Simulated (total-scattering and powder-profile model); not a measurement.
# Se: G(r) from the crystal structure

Selenium in the trigonal space group P3₁21; a = 4.366 Å and c = 4.954 Å. G(r) = 4πr(ρ(r) − ρ₀) was simulated for neutrons from the atoms' positions and thermal motion, cut at Q = 40 Å⁻¹ as a measurement would be.

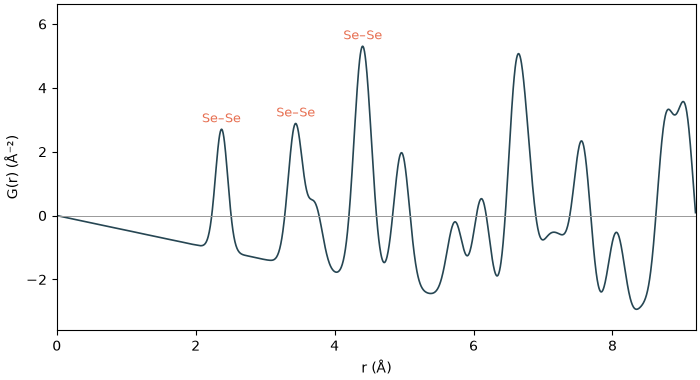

The first peak, at 2.37 Å, comes from Se–Se pairs: in the structure Se has two Se neighbours at 2.37 Å. Next come Se–Se pairs at 3.44 Å. Below the first distance there are no pairs, so G(r) falls along −4πρ₀r, here with ρ₀ = 0.037 atoms/Å³.

```
 pair  distance (Å)  neighbours per first atom
Se–Se          2.37                          2
Se–Se          3.44                          4
Se–Se          3.72                          2
Se–Se  4.37 to 4.47                         10
Se–Se          4.96                          6
Se–Se          5.73                          4
```
